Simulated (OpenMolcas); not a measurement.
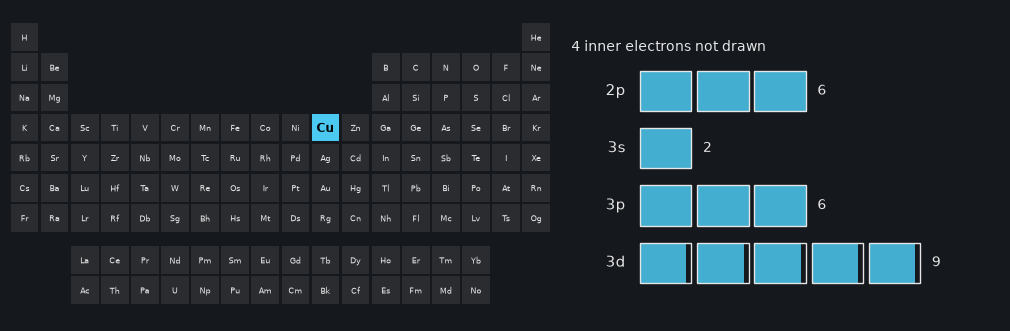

Figure 1. Left, the place of copper in the periodic table; right, the outer shells of the leading configuration of the lowest level: a box for each of the 2l + 1 orbitals, shaded by the share of the shell that is filled, with the electron count at the right.

# Multiconfigurational calculation for Cu²⁺

System: Cu²⁺, among 8 point charges of −1 e at 1.81 Å, cube (Oh), whose field is part of the energies.
Method: state-averaged SS-CASPT2, IPEA shift 0.25, imaginary shift 0.1 hartree, closed shells 3s 3p correlated, active space 9 electrons in the shell 3d, basis ANO-RCC-VTZP, DKH2 scalar Hamiltonian, spin-orbit coupling by RASSI with atomic mean-field integrals (OpenMolcas).

### Input file
```
&GATEWAY
Coord
1

Cu 0.0 0.0 0.0
Basis=ANO-RCC-VTZP
Group=XYZ
NoMove
AngMom=0.0 0.0 0.0
AMFI
XField
4 Angstrom 0
1.045004 1.045004 1.045004 -1.000000
1.045004 1.045004 -1.045004 -1.000000
1.045004 -1.045004 1.045004 -1.000000
1.045004 -1.045004 -1.045004 -1.000000
&SEWARD
&RASSCF
FileOrb=start.orb
Symmetry=1
Spin=2
nActEl=9 0 0
Inactive=3 6
Ras2=5 0
CIRoot=5 5 1
SDav=5
CIMx=300
Iter=120 100
PrWF=0.3
OrbListing=Nothing
MaxOrb=0
>>> COPY $Project.JobIph JOB001
&RASSI
NrOfJobIphs=1 5
1 2 3 4 5
IphNames
JOB001
EJob
SpinOrbit
DIPRint=1.0
SOCoupling=1000.0
Subsets=2
Property=9
'ANGMOM' 1 'ANGMOM' 2 'ANGMOM' 3 'MLTPL  1' 1 'MLTPL  1' 2 'MLTPL  1' 3
'AMFI' 1 'AMFI' 2 'AMFI' 3
SOProperty=3
'ANGMOM' 1 'ANGMOM' 2 'ANGMOM' 3
>>> COPY JOB001 $Project.JobIph
&CASPT2
Multistate=5 1 2 3 4 5
NoMult
Frozen=2 3
IPEA=0.25
Imaginary=0.1
MaxIter=60
WThr=0.0 0.3 0.05
PrWF=0.5
NoMix
```

The file start.orb holds starting orbitals from an earlier step. A driver script formed the levels outside the program, from RASSI's spin-orbit matrix and the CASPT2 energies (for multi-state variants, the effective Hamiltonian), averaged over the components of each term or state. The log and the time are those of the CASPT2 step.

Run as:
```bash
OMP_NUM_THREADS=1 MOLCAS_MEM=1689 MOLCAS_PROJECT=a pymolcas a.inp > a.log  # once for each step of the input, in one work folder
```

### Output (extracts)
```
--- CASPT2 ---
Orbital specifications:
      -----------------------

      Symmetry species                           1   2
                                                ag  au
      Frozen orbitals                            2   3
      Inactive orbitals                          1   3
      Active orbitals                            5   0
      Secondary orbitals                        22  23
      Deleted orbitals                           0   0
      Number of basis functions                 30  29
Type of calculation                        SS-CASPT2
      Fock operator                              state-specific
      IPEA shift                                 0.25
      Real shift                                 0.00
      Imaginary shift                            0.10
      The input orbitals will be transformed to quasi-canonical
Reference energy:       -1656.9257299161
      E2 (Non-variational):      -0.7228718940
      Shift correction:          -0.0001175838
      E2 (Variational):          -0.7229894778
      Total energy:           -1657.6487193939
      Residual norm:              0.0000000632
      Reference weight:           0.93097
      Contributions to the CASPT2 correlation energy
      Active & Virtual Only:         -0.3539831656
      One Inactive Excited:          -0.2837548960
      Two Inactive Excited:          -0.0851338324
Reference energy:       -1656.9257299161
      E2 (Non-variational):      -0.7227917182
      Shift correction:          -0.0001174033
      E2 (Variational):          -0.7229091215
      Total energy:           -1657.6486390376
      Residual norm:              0.0000000667
      Reference weight:           0.93099
      Contributions to the CASPT2 correlation energy
      Active & Virtual Only:         -0.3539656406
      One Inactive Excited:          -0.2836986878
      Two Inactive Excited:          -0.0851273897
::    CASPT2 Root  1     Total energy:  -1657.64871939
::    CASPT2 Root  2     Total energy:  -1657.64863904
::    CASPT2 Root  3     Total energy:  -1657.64864852
::    CASPT2 Root  4     Total energy:  -1657.63648723
::    CASPT2 Root  5     Total energy:  -1657.63648388
```

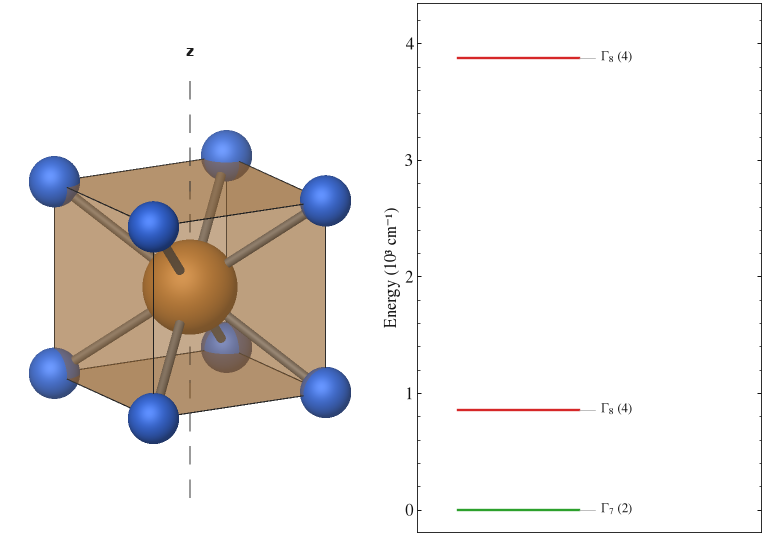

Figure 2. Cu²⁺ (3d⁹) among 8 point charges of −1 e at 1.81 Å, arranged as: cube (Oh), with its levels. Labels give the representation in O, Td, D4 or D3 as the site allows (double group for half-integer spin) where it could be assigned and, in brackets, the degeneracy; spin-free states, where drawn, share the zero of the spin-orbit levels. The ground level is Γ₇, a Kramers doublet, 100 % from states of spin multiplicity 2. Its principal g values are 2.00, 2.00 and 2.00, isotropic. The next level lies at 857 cm⁻¹ (Γ₈).

### Summary

- outcome: converged
- energy of the lowest spin-free term: −1657.64867 hartree
- energy of the lowest spin-orbit level: −1657.65242 hartree
- CASPT2 correlation energy: −0.7229 hartree
- largest spread among components of a term: 17.6 cm⁻¹
- lowest reference weight: 0.931
- hardware: 1 thread of Intel Xeon (Granite Rapids), 192 GiB of memory available, shared host
- wall time: 0.62 s

### Remarks

Limits: point charges lack covalency, field too small at true ligand charges.
